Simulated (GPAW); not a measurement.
# Bands of AgRhO₂ along high-symmetry lines

AgRhO₂ (space group R3̄m, No. 166); a = 3.118 Å and c = 18.999 Å. The bands below were calculated in GPAW with the LDA functional (a plane-wave cutoff of 600 eV). Dots are the computed points. Zero is the top of the valence band.

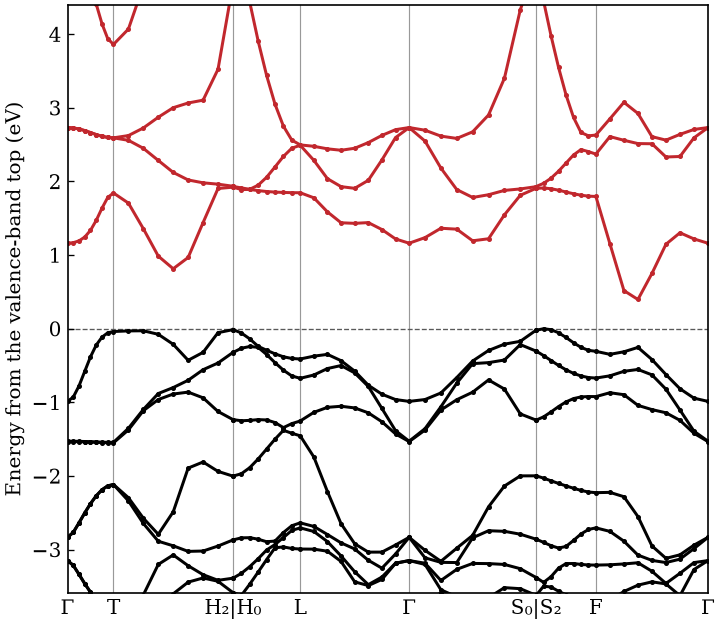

Along this path the valence-band top lies between S₂ and F (about 12 % of the way from S₂) and the conduction-band bottom between F and Γ (about 37 % of the way from F). The gap between them is 0.40 eV and indirect; the smallest vertical gap is 0.65 eV, between F and Γ (about 37 % of the way from F). LDA as a rule gives too small a gap, so the measured one is probably larger. The run leaves out spin–orbit coupling, which splits some of these bands by up to a few tenths of an eV. The run says nothing on whether this crystal structure is the stable one.

```
point  highest filled (eV)  lowest empty (eV)  difference (eV)
    Γ                −0.99               1.16             2.15
    T                −0.04               1.84             1.88
   H₂                −0.01               1.92             1.93
   H₀                −0.01               1.92             1.94
    L                −0.41               1.85             2.26
   S₀                −0.02               1.91             1.93
   S₂                −0.02               1.91             1.93
    F                −0.31               1.80             2.10
```

Measured cost of this study's runs, whether or not they are used above (GPAW, LDA, AgRhO2, 4 atoms, cutoff 600 eV), all on 4 MPI ranks of Arm Neoverse V1, shared host:

| run | k-mesh | wall time |
| --- | --- | --- |
| SCF | 8×8×8 | 70 s |
| bands | – | 47 s |

Each time is that of one step. Some steps read the files of earlier runs, which need not all be listed here.
